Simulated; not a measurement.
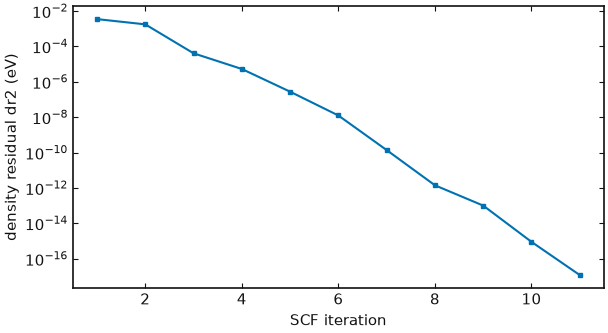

The plot shows the SCF iterations of a calculation: density residual dr2. The starting density is a sum of atomic densities corrected by a trained network.

GaIr (2 atoms in the cell), run with an electronic-structure code.

```
crystal:
  lattice:
    - [3.056970862, 0.0, 0.0]
    - [0.0, 3.056970862, 0.0]
    - [0.0, 0.0, 3.0569347817]
  atoms:
    - { symbol: Ga, position: [0.0, 0.0, 0.0] }
    - { symbol: Ir, position: [0.5, 0.5, 0.5] }
basis:
  ecutwfc: 420
kpoints:
  mp_grid: { grid: [18, 18, 18] }
hamiltonian:
  xc: pbe
scf:
  occupations: { method: gaussian, width: 0.1 }
  convergence: { dr2_threshold: 1.0e-16 }
  max_iter: 50
output:
  forces: true
  eigenvalues: true
  stress: true
```

Command:
```bash
dft run input.yaml --threads 1 --pin off --max-ram 2560MiB --backend cpu --events-out ev --progress --plain --runs-dir out
```

**How did this run end?**

Converged, in 11 iterations. The residual falls at every step.

**What is the residual at the start and at the end?**

It starts near 4 × 10⁻³ and ends near 10⁻¹⁷ eV.

**Is anything amiss with this input?**

The input holds an odd setting (a threshold meant to be out of reach), but it does no harm here.

Time and hardware: the run behind this (2 atoms in its input) took 19 s (wall time) on one thread of Arm Neoverse V1, with a peak memory of 0.51 GiB. The host was shared, and the program was a development build.
